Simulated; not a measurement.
# Geometry relaxation, with input and output: Hf2AgO4 (part 1 of 3)

Hf2AgO4 (slab, 7 atoms in the cell), computed with DFT PBEsol, scalar-relativistic, plane waves, PAW, PAW set soft_1, spin-polarised.

The structure derives from an entry of the Crystallography Open Database. The input holds or restrains some coordinates. Forces given for the steps count only the free coordinates.

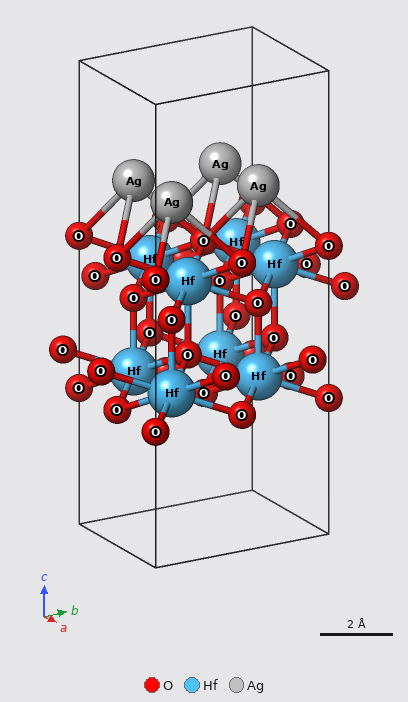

The starting structure (ball-and-stick view of the 2 × 2 repeat of the cell, with the vacuum cut short, seen slightly off an axis; bonded neighbours outside the cell are drawn too). An atom can appear more than once, as a periodic image.

Input:
```yaml
crystal:
  lattice:
    - [3.5670651986, 0.0, 0.0]
    - [-1.7835325993, 3.0891690789, 0.0]
    - [0.0, 0.0, 19.8143927302]
  atoms:
    - { symbol: O, position: [0.0, 0.0, 0.2018734591] }
    - { symbol: Hf, position: [0.6666666667, 0.3333333333, 0.2386206935] }
    - { symbol: O, position: [0.3333333333, 0.6666666667, 0.2753679279] }
    - { symbol: O, position: [0.6666666667, 0.3333333333, 0.3435241996] }
    - { symbol: Hf, position: [0.3333333333, 0.6666666667, 0.3804726551] }
    - { symbol: O, position: [0.0, 0.0, 0.4196138051] }
    - { symbol: Ag, position: [0.6666666667, 0.3333333333, 0.5115401645], spin: 1.0 }
basis:
  ecutwfc: 420
kpoints:
  mp_grid: { grid: [9, 9, 1] }
hamiltonian:
  xc: pbesol
  pseudopotentials: { kind: paw, paw: { folder: soft_1 } }
scf:
  occupations: { method: gaussian, width: 0.05 }
output:
  forces: true
  eigenvalues: true
  populations: true
magnetization:
  spin_polarized: true
relax:
  adjacent_minimum: "off"
  f_tol: 0.025
  max_steps: 16
  constraints: [{ sites: [0, 1, 2, 3, 4, 5] }, { sites: [6], fix: xy }]
efield:
  axis: 3
  dipole_correction: true
  ramp_width: 0.04
```

Run as:
```bash
dft run input.yaml --threads 2 --pin off --max-ram 6144MiB --backend cpu --events-out ev --progress --plain --runs-dir out
```

Output:
```
Warning: [file] the record states the generating functional pbe (its physics header spells it `PBE`), which answers neither for hamiltonian.xc's functional nor for the pbesol family's — results may be inconsistent (PPs are generated against a specific XC)
Warning: [file] the record states the generating functional pbe (its physics header spells it `PBE`), which answers neither for hamiltonian.xc's functional nor for the pbesol family's — results may be inconsistent (PPs are generated against a specific XC)
Warning: [file] the record states the generating functional pbe (its physics header spells it `PBE`), which answers neither for hamiltonian.xc's functional nor for the pbesol family's — results may be inconsistent (PPs are generated against a specific XC)
Engine: dft, x86_64-unknown-linux-gnu
Pseudopotentials: kind: paw
Pseudopotential: O, paw, valence charge 6, recommended cutoff 420 eV (normal), [file]
Pseudopotential: Hf, paw, valence charge 26, recommended cutoff 420 eV (normal), [file]
Pseudopotential: Ag, paw, valence charge 19, recommended cutoff 420 eV (normal), [file]
Functional definition: PBEsol
  exchange = pbesol_x
  correlation = pbesol_c
Crystal: 7 atoms, lattice volume = 218.340 Å³
Basis set: ecut = 420 eV, 4201 PW (Γ), exchange–correlation on 48×48×270 points (8 copies of the dense FFT grid, shifted against one another)
Bands: 58, of which v1, the nominal top of the filled ones, is band 48 counted from 1 (47 counted from 0)
Symmetry: 6 space group operations
k-points: 12 of 81 (time reversal used)
Non-local potential: O, projectors of the file, l = 0: 2, l = 1: 2, l = 2: 1
Non-local potential: Hf, projectors of the file, l = 0: 3, l = 1: 2, l = 2: 2, l = 3: 3
Non-local potential: Ag, projectors of the file, l = 0: 3, l = 1: 2, l = 2: 2, l = 3: 1
PAW form: soft (Blöchl's): semilocal exchange-correlation on the pseudo side does not see the compensation charge
PAW frozen core: O, regenerated for the run's functional, and the local potential with it (the file was generated under x = pbe(κ = 0.804, μ = 0.2195149727645171), c = pbe(β = 0.06672455060314922))
PAW frozen core: Hf, regenerated for the run's functional, and the local potential with it (the file was generated under x = pbe(κ = 0.804, μ = 0.2195149727645171), c = pbe(β = 0.06672455060314922))
PAW frozen core: Ag, regenerated for the run's functional, and the local potential with it (the file was generated under x = pbe(κ = 0.804, μ = 0.2195149727645171), c = pbe(β = 0.06672455060314922))
PAW one-centre angular grid: O, 110 points (default); XC on 64 Gauss nodes
PAW one-centre angular grid: Hf, 590 points (default); XC on 64 Gauss nodes
PAW one-centre angular grid: Ag, 590 points (default); XC on 64 Gauss nodes
Initial density: superposition of atomic densities (neutral atoms: chi_scale 0, normalization atom)
Starting moments: Σ|m| = 1 μB on 1 of 7 sites
Initial wavefunctions: pseudopotential atomic-orbital guess
Functional: x = pbesol(κ = 0.804, μ = 0.12345679012345678), c = pbesol(β = 0.046)
SCF iter   1: F=—  HF=-40978.999452 eV  |F-HF|=—  |Δ(HF+E_count)|=         —  Δρ=6.04e-2 (↑6.04e-2 ↓5.53e-2)  dr2=3.06e1  dr2_m=6.91e-1  M=0.086 μB ∫|m|=0.106 μB  β_m=0.30  ethr=3.10e-3  p=-0.000 e·Å  D=-4.94e-7 V/Å  ΔV_dip=0.00 eV  dr2_dipole=1.28e-1  V_vac-E_F(+/−)=5.16/5.16 eV  ⟨swp⟩=6.5  Hψ=5149  notcnv=0  defer=10
efield: sawtooth ramp at fractional position 0.8367 (placed from the atoms, in the widest stretch of the axis that holds none; the zero of the levels goes with the place), width 0.0400; the density the first Hamiltonian is built on has a dipole p = -0.000 e·Å; the dipole correction subtracts the counter field D = -4.94e-7 V/Å, which shifts the + side's vacuum level by +0.00 eV against the − side's; the planar-averaged density in the ramp window peaks in size at 6.9e-7 e/Å³
preconditioner: auto → Resta (q_TF=auto, 2.375 Å⁻¹)  ε∞=2.9  [insulator: Δε(μ)=0.127 eV  Ē_g=16.676 eV  σ=0.050 eV  W_gap=0.90  n_scr=56 (ndim 8)  ℏωp=22.9 eV  f_vac=0.553  D(μ)=0.75/eV (n_scr^D=4)  ε∞_Penn≈2.9  vacuum switching on, ρ_ref=2.0e-2 e/Å³]
spin=Collinear: Resta preconditioning applied to the charge; magnetization (m = ρ↑ − ρ↓) channel mixes plain (no charge-response kernel on spin).
SCF iter   2: F=—  HF=-40971.867359 eV  |F-HF|=—  |Δ(HF+E_count)|=    7.13e0  Δρ=2.33e-2 (↑2.33e-2 ↓2.27e-2)  dr2=4.00e0  dr2_m=3.83e-1  M=0.067 μB ∫|m|=0.072 μB  β_m=0.30  ethr=3.10e-3  p=0.049 e·Å  D=4.08e-2 V/Å  ΔV_dip=-0.81 eV  dr2_dipole=1.46e-2  V_vac-E_F(+/−)=4.34/5.15 eV  ⟨swp⟩=3.0  Hψ=3145  notcnv=0  defer=94  κ⁻¹=1.0e0(r=1)
SCF iter   3: F=—  HF=-40970.940263 eV  |F-HF|=—  |Δ(HF+E_count)|=   9.27e-1  Δρ=1.56e-2 (↑1.50e-2 ↓1.56e-2)  dr2=6.29e-1  dr2_m=2.01e-1  M=0.057 μB ∫|m|=0.061 μB  β_m=0.30  ethr=3.10e-3  p=0.008 e·Å  D=6.41e-3 V/Å  ΔV_dip=-0.13 eV  dr2_dipole=1.51e-2  V_vac-E_F(+/−)=4.36/4.49 eV  ⟨swp⟩=2.0  Hψ=2160  notcnv=0  defer=94  κ⁻¹=2.0e-2(r=2)
SCF iter   4: F=—  HF=-40970.835144 eV  |F-HF|=—  |Δ(HF+E_count)|=   1.05e-1  Δρ=9.02e-3 (↑9.02e-3 ↓8.89e-3)  dr2=1.51e-1  dr2_m=1.06e-1  M=0.049 μB ∫|m|=0.051 μB  β_m=0.30  ethr=6.62e-4  p=-0.042 e·Å  D=-3.51e-2 V/Å  ΔV_dip=0.70 eV  dr2_dipole=1.19e-5  V_vac-E_F(+/−)=4.55/3.85 eV  ⟨swp⟩=3.0  Hψ=2681  notcnv=0  defer=94  κ⁻¹=2.1e-3(r=3)
SCF iter   5: F=—  HF=-40970.834428 eV  |F-HF|=—  |Δ(HF+E_count)|=   7.17e-4  Δρ=5.51e-3 (↑5.31e-3 ↓5.51e-3)  dr2=1.34e-2  dr2_m=5.55e-2  M=0.041 μB ∫|m|=0.042 μB  β_m=0.30  ethr=1.59e-4  p=-0.065 e·Å  D=-5.40e-2 V/Å  ΔV_dip=1.07 eV  dr2_dipole=5.23e-7  V_vac-E_F(+/−)=4.54/3.47 eV  ⟨swp⟩=2.3  Hψ=2107  notcnv=0  defer=94  κ⁻¹=3.9e-4(r=4)
SCF iter   6: F=—  HF=-40970.839042 eV  |F-HF|=—  |Δ(HF+E_count)|=   4.61e-3  Δρ=3.93e-3 (↑3.87e-3 ↓3.93e-3)  dr2=4.44e-3  dr2_m=2.92e-2  M=0.034 μB ∫|m|=0.036 μB  β_m=0.30  ethr=1.41e-5  p=-0.064 e·Å  D=-5.33e-2 V/Å  ΔV_dip=1.06 eV  dr2_dipole=1.13e-5  V_vac-E_F(+/−)=4.54/3.49 eV  ⟨swp⟩=2.1  Hψ=1849  notcnv=0  defer=94  κ⁻¹=5.2e-5(r=5)
SCF iter   7: F=—  HF=-40970.842570 eV  |F-HF|=—  |Δ(HF+E_count)|=   3.53e-3  Δρ=2.80e-3 (↑2.76e-3 ↓2.80e-3)  dr2=6.37e-4  dr2_m=1.53e-2  M=0.029 μB ∫|m|=0.029 μB  β_m=0.37  ethr=4.67e-6  p=-0.066 e·Å  D=-5.49e-2 V/Å  ΔV_dip=1.09 eV  dr2_dipole=4.10e-5  V_vac-E_F(+/−)=4.53/3.44 eV  ⟨swp⟩=2.0  Hψ=2017  notcnv=0  defer=94
Mixer restart at iter 7: flushing history
spin-set hold released at iteration 7 (site moments contracting): the magnetisation degrees of freedom join the quasi-Newton model from the next iteration; the mixer history was flushed
SCF iter   8: F=—  HF=-40970.844308 eV  |F-HF|=—  |Δ(HF+E_count)|=   1.74e-3  Δρ=1.85e-3 (↑1.84e-3 ↓1.85e-3)  dr2=2.84e-4  dr2_m=6.75e-3  M=0.023 μB ∫|m|=0.023 μB  β_m=0.69  ethr=6.70e-7  p=-0.067 e·Å  D=-5.58e-2 V/Å  ΔV_dip=1.11 eV  dr2_dipole=8.30e-6  V_vac-E_F(+/−)=4.54/3.43 eV  ⟨swp⟩=2.5  Hψ=2298  notcnv=0  defer=94  κ⁻¹=1.0e0(r=1)
density mixer auto → broyden: no gap read (density of states about μ 0.20 of a free-electron gas's, 56 screened modes)
SCF iter   9: F=—  HF=-40970.845880 eV  |F-HF|=—  |Δ(HF+E_count)|=   1.57e-3  Δρ=8.30e-5 (↑8.30e-5 ↓7.97e-5)  dr2=3.57e-5  dr2_m=5.35e-6  M=0.008 μB ∫|m|=0.008 μB  β_m=0.75  ethr=2.99e-7  p=-0.069 e·Å  D=-5.71e-2 V/Å  ΔV_dip=1.13 eV  dr2_dipole=1.69e-8  V_vac-E_F(+/−)=4.54/3.41 eV  ⟨swp⟩=2.0  Hψ=2517  notcnv=0  defer=94  κ⁻¹=4.0e-3(r=2)
SCF iter  10: F=—  HF=-40970.845961 eV  |F-HF|=—  |Δ(HF+E_count)|=   8.12e-5  Δρ=5.01e-5 (↑5.01e-5 ↓4.93e-5)  dr2=1.73e-5  dr2_m=1.10e-6  M=0.005 μB ∫|m|=0.005 μB  β_m=0.60  ethr=1.64e-8  p=-0.069 e·Å  D=-5.71e-2 V/Å  ΔV_dip=1.13 eV  dr2_dipole=2.51e-7  V_vac-E_F(+/−)=4.54/3.41 eV  ⟨swp⟩=15.1  Hψ=7280  notcnv=0  κ⁻¹=2.6e-4(r=3)
SCF iter  11: F=—  HF=-40970.846020 eV  |F-HF|=—  |Δ(HF+E_count)|=   5.86e-5  Δρ=1.51e-5 (↑1.40e-5 ↓1.51e-5)  dr2=1.64e-6  dr2_m=8.35e-8  M=-0.001 μB ∫|m|=0.001 μB  β_m=0.74  ethr=1.64e-8  p=-0.069 e·Å  D=-5.73e-2 V/Å  ΔV_dip=1.14 eV  dr2_dipole=1.56e-7  V_vac-E_F(+/−)=4.54/3.40 eV  ⟨swp⟩=7.3  Hψ=5573  notcnv=0  κ⁻¹=5.1e-5(r=4)
SCF iter  12: F=—  HF=-40970.846019 eV  |F-HF|=—  |Δ(HF+E_count)|=   6.89e-7  Δρ=8.60e-6 (↑8.30e-6 ↓8.60e-6)  dr2=1.14e-7  dr2_m=1.13e-7  M=-0.001 μB ∫|m|=0.001 μB  β_m=0.74  ethr=1.73e-9  p=-0.069 e·Å  D=-5.75e-2 V/Å  ΔV_dip=1.14 eV  dr2_dipole=9.86e-10  V_vac-E_F(+/−)=4.54/3.40 eV  ⟨swp⟩=5.2  Hψ=3964  notcnv=0  κ⁻¹=7.5e-6(r=5)
SCF iter  13: F=-40970.846022 eV  HF=-40970.846022 eV  |F-HF|=4.56e-7  |Δ(HF+E_count)|=   2.15e-6  Δρ=3.14e-6 (↑3.03e-6 ↓3.14e-6)  dr2=1.62e-8  dr2_m=1.19e-8  M=-0.001 μB ∫|m|=0.001 μB  ethr=1.20e-10  p=-0.069 e·Å  D=-5.75e-2 V/Å  ΔV_dip=1.14 eV  dr2_dipole=1.67e-11  V_vac-E_F(+/−)=4.54/3.40 eV  ⟨swp⟩=4.2  Hψ=3846  notcnv=0
WARN: the starting moments were not kept: the SCF closed with an absolute magnetisation of 5.6e-4 μB, where they sum to 1 μB in size (1 site). That is at most 0.1 of that sum. Measured as dr2_m measures the in/out step, that magnetisation stands 2.5e-8 eV from none, at or under the dr2_threshold of 1.6e-5 eV: it is no larger than a step whose dr2_m would equal this threshold. The system may hold no moment; this SCF shows only that its start led to no more than that. To try another start: raise the starting moments (crystal.atoms[].spin, magnetization.per_species, magnetization.initial_magnetization, or on a non-collinear deck that types none of these the spinor_matrix: blocks that start its atoms; where the total moment is fixed, keep their sum and leave initial_magnetization as it is; typed ones take the place of any that the run laid by itself, positive ones on a crystal's lanthanoids without a Hubbard term where scf.initial_density.shell_occupations: [] is typed) or, if the notice of its spin-set hold's release reads "site moments contracting" or "site moments show no strong build", lengthen the hold (scf.mixing.spin_hold: { on: { confirm: 4 } }). Each may lead to a state that holds a moment. A second SCF, from the converged charge density, with the starting moments and any scf.initial_density.shell_occupations laid on it anew, would have followed, and was not run: the deck does not ask for one (magnetization.retry_lost_moments is false, the default). To let it run, set magnetization.retry_lost_moments: true and run the deck again, where that key's refused combinations let it; where memory then withholds it, that run's warning says so.
SCF 1 converged in 13 iterations: F = -40970.846022 eV  dr2 = 1.62e-8
  greatest PAW one-centre occupation: 1.001 electrons in one spin orbital (limit 2), on the Ag atom at site 6 (counted from 0), in its partial waves of l = 0
relax step   1: F+E_penalty+E_count = -40970.84602201 eV  Δ(F+E_penalty+E_count) = +0.000e0 eV  max|allowed force component| = 4.062e-1 eV/Å  Δτ_max = 0.0000 Å  (13 SCF iters, dr2 threshold 1.56e-5 eV, accepted)
Initial density: handed on by an earlier stage of this run
Starting moments: Σ|m| = 1 μB on 1 of 7 sites; this step starts from the density that it was given
Initial wavefunctions: those handed on with the density
iter 1 solved again at ethr=1.93e-5 eV; its pass at ethr=3.10e-3 eV (dr2=1.83e-2 eV) is discarded
SCF iter   1: F=—  HF=-40970.851293 eV  |F-HF|=—  |Δ(HF+E_count)|=         —  Δρ=7.97e-3 (↑7.97e-3 ↓6.76e-3)  dr2=1.43e-2  dr2_m=1.06e-1  M=-0.000 μB ∫|m|=0.049 μB  β_m=0.30  ethr=1.93e-5  p=-0.069 e·Å  D=-5.75e-2 V/Å  ΔV_dip=1.14 eV  dr2_dipole=6.87e-4  V_vac-E_F(+/−)=4.63/3.49 eV  ⟨swp⟩=2.0  Hψ=4905  notcnv=0  defer=94
efield: sawtooth ramp at fractional position 0.8367 (handed on by an earlier solve), width 0.0400; the density the first Hamiltonian is built on has a dipole p = -0.069 e·Å; the dipole correction subtracts the counter field D = -5.75e-2 V/Å, which shifts the + side's vacuum level by +1.14 eV against the − side's; the planar-averaged density in the ramp window peaks in size at 1.7e-6 e/Å³
preconditioner: auto → Resta (q_TF=auto, 2.375 Å⁻¹)  ε∞=3.0  [insulator: Δε(μ)=0.174 eV  Ē_g=16.343 eV  σ=0.050 eV  W_gap=0.58  n_scr=56 (ndim 8)  ℏωp=22.9 eV  f_vac=0.552  D(μ)=1.64/eV (n_scr^D=6)  ε∞_Penn≈3.0  vacuum switching on, ρ_ref=1.9e-2 e/Å³]
spin=Collinear: Resta preconditioning applied to the charge; magnetization (m = ρ↑ − ρ↓) channel mixes plain (no charge-response kernel on spin).
SCF iter   2: F=—  HF=-40970.874653 eV  |F-HF|=—  |Δ(HF+E_count)|=   2.34e-2  Δρ=5.60e-3 (↑5.60e-3 ↓4.92e-3)  dr2=4.33e-3  dr2_m=5.45e-2  M=0.000 μB ∫|m|=0.038 μB  β_m=0.30  ethr=1.50e-5  p=-0.064 e·Å  D=-5.34e-2 V/Å  ΔV_dip=1.06 eV  dr2_dipole=2.09e-5  V_vac-E_F(+/−)=4.58/3.52 eV  ⟨swp⟩=2.0  Hψ=1508  notcnv=0  defer=94  κ⁻¹=1.0e0(r=1)
density mixer auto → broyden: gapped, where msr1 would fit the directions that read negative (density of states about μ 0.17 of a free-electron gas's, 56 screened modes)
SCF iter   3: F=—  HF=-40970.900020 eV  |F-HF|=—  |Δ(HF+E_count)|=   2.54e-2  Δρ=1.16e-3 (↑1.06e-3 ↓1.16e-3)  dr2=9.35e-4  dr2_m=2.30e-3  M=0.001 μB ∫|m|=0.013 μB  β_m=0.30  ethr=4.56e-6  p=-0.062 e·Å  D=-5.11e-2 V/Å  ΔV_dip=1.01 eV  dr2_dipole=1.13e-4  V_vac-E_F(+/−)=4.54/3.53 eV  ⟨swp⟩=2.5  Hψ=2562  notcnv=0  defer=94  κ⁻¹=2.8e-2(r=2)
SCF iter   4: F=—  HF=-40970.901108 eV  |F-HF|=—  |Δ(HF+E_count)|=   1.09e-3  Δρ=1.97e-4 (↑1.96e-4 ↓1.97e-4)  dr2=1.19e-4  dr2_m=4.69e-5  M=0.001 μB ∫|m|=0.006 μB  β_m=0.60  ethr=9.84e-7  p=-0.064 e·Å  D=-5.33e-2 V/Å  ΔV_dip=1.06 eV  dr2_dipole=1.23e-6  V_vac-E_F(+/−)=4.57/3.51 eV  ⟨swp⟩=2.3  Hψ=2090  notcnv=0  defer=94  κ⁻¹=3.4e-3(r=3)
SCF iter   5: F=—  HF=-40970.901171 eV  |F-HF|=—  |Δ(HF+E_count)|=   6.29e-5  Δρ=9.82e-5 (↑9.82e-5 ↓6.99e-5)  dr2=2.54e-5  dr2_m=7.53e-6  M=0.001 μB ∫|m|=0.003 μB  β_m=0.58  ethr=1.26e-7  p=-0.065 e·Å  D=-5.36e-2 V/Å  ΔV_dip=1.06 eV  dr2_dipole=4.11e-7  V_vac-E_F(+/−)=4.57/3.51 eV  ⟨swp⟩=2.5  Hψ=2441  notcnv=0  defer=94  κ⁻¹=2.8e-4(r=4)
iter 6 did not close the SCF: its close was put off for a magnetic moment that had not settled (scf_convergence_deferred on its scf_iter line)
SCF iter   6: F=-40970.901197 eV  HF=-40970.901195 eV  |F-HF|=2.20e-6  |Δ(HF+E_count)|=   2.47e-5  Δρ=2.44e-5 (↑2.19e-5 ↓2.44e-5)  dr2=4.52e-6  dr2_m=1.11e-7  M=0.000 μB ∫|m|=0.000 μB  β_m=0.73  ethr=1.09e-8  p=-0.065 e·Å  D=-5.35e-2 V/Å  ΔV_dip=1.06 eV  dr2_dipole=1.60e-8  V_vac-E_F(+/−)=4.57/3.51 eV  ⟨swp⟩=13.3  Hψ=6662  notcnv=0  κ⁻¹=1.7e-5(r=5)
iter 7 did not close the SCF: its close was put off for a magnetic moment that had not settled (scf_convergence_deferred on its scf_iter line)
SCF iter   7: F=-40970.901198 eV  HF=-40970.901197 eV  |F-HF|=3.87e-7  |Δ(HF+E_count)|=   2.11e-6  Δρ=1.27e-5 (↑1.12e-5 ↓1.27e-5)  dr2=9.24e-7  dr2_m=1.03e-7  M=0.000 μB ∫|m|=0.000 μB  β_m=0.30  ethr=4.75e-9  p=-0.064 e·Å  D=-5.34e-2 V/Å  ΔV_dip=1.06 eV  dr2_dipole=1.73e-8  V_vac-E_F(+/−)=4.57/3.51 eV  ⟨swp⟩=3.4  Hψ=4561  notcnv=0  κ⁻¹=5.5e-6(r=6)
iter 8 did not close the SCF: its close was put off for a magnetic moment that had not settled (scf_convergence_deferred on its scf_iter line)
SCF iter   8: F=-40970.901198 eV  HF=-40970.901198 eV  |F-HF|=5.21e-8  |Δ(HF+E_count)|=   4.59e-7  Δρ=5.83e-6 (↑4.90e-6 ↓5.83e-6)  dr2=8.86e-8  dr2_m=3.12e-8  M=-0.000 μB ∫|m|=0.000 μB  β_m=0.41  ethr=9.72e-10  p=-0.064 e·Å  D=-5.34e-2 V/Å  ΔV_dip=1.06 eV  dr2_dipole=2.37e-12  V_vac-E_F(+/−)=4.57/3.51 eV  ⟨swp⟩=2.7  Hψ=4048  notcnv=0  κ⁻¹=3.9e-7(r=7)
SCF iter   9: F=-40970.901198 eV  HF=-40970.901198 eV  |F-HF|=1.04e-8  |Δ(HF+E_count)|=   7.12e-8  Δρ=2.05e-6 (↑1.69e-6 ↓2.05e-6)  dr2=8.67e-9  dr2_m=4.64e-9  M=-0.000 μB ∫|m|=0.000 μB  ethr=9.33e-11  p=-0.064 e·Å  D=-5.34e-2 V/Å  ΔV_dip=1.06 eV  dr2_dipole=4.35e-10  V_vac-E_F(+/−)=4.57/3.51 eV  ⟨swp⟩=2.3  Hψ=4182  notcnv=0
the starting moments were not kept: the SCF closed with an absolute magnetisation of 8.4e-5 μB, where they sum to 1 μB in size (1 site). That is at most 0.1 of that sum. Measured as dr2_m measures the in/out step, that magnetisation stands 4.6e-10 eV from none, at or under the dr2_threshold of 1.0e-5 eV: it is no larger than a step whose dr2_m would equal this threshold.
SCF 2 converged in 9 iterations: F = -40970.901198 eV  dr2 = 8.67e-9
[... from here on the iterations of each SCF are left out, up to the last one ...]
```

Timing: the PBEsol relaxation behind this (7 atoms in its input) took 33 s on 2 threads of AMD EPYC 9R45 (Zen 5), with a peak memory of 0.68 GiB. The host was shared, so the time is rough. The program was a development build.
